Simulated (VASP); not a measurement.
# Spin-resolved density of states of FeBiO₃

FeBiO₃ (space group R3c, No. 161); a = 5.501 Å and c = 13.543 Å. Calculated in VASP with the LDA+U functional (9 × 9 × 9 k-points). An effective U acts on Fe d (5 eV). Moments: Fe 4.3 μB and O 0.2 μB, all in one direction; whether another order lies lower isn't shown here. Projections count the spheres around the atoms.

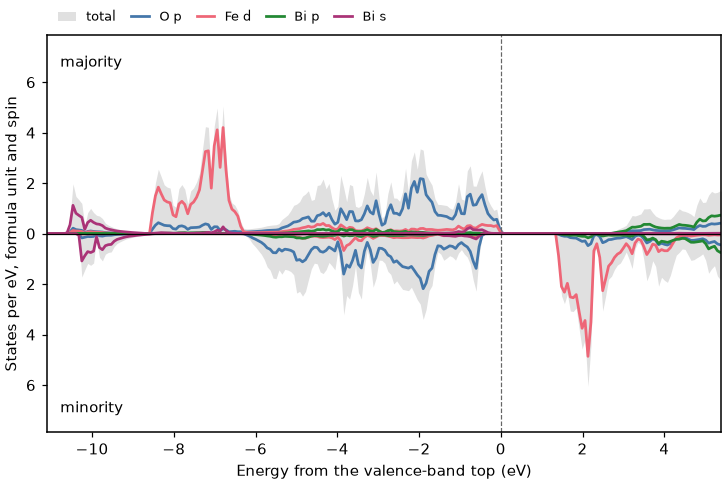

Filled majority states outnumber filled minority ones by 5.00 per formula unit: that is the net spin moment in μB. The gap is 1.4 eV wide, both spins counted. Averaged over filled and empty states, the Fe d states of the two spins are centred at −6.3 and 1.5 eV, an exchange splitting of 7.8 eV, to which U adds.

Spin–orbit coupling is left out. It splits the 6p states of Bi by over 1 eV, which narrows such gaps, often by several tenths of an eV. The cell's volume is 5 % below the measured one.

The run (VASP, SCF and DOS, LDA+U, spin-polarised, FeBiO3, 10 atoms, k-mesh 9×9×9, cutoff 520 eV) took 2.5 min on 8 MPI ranks of Intel Xeon 6975P-C (Granite Rapids), shared host.
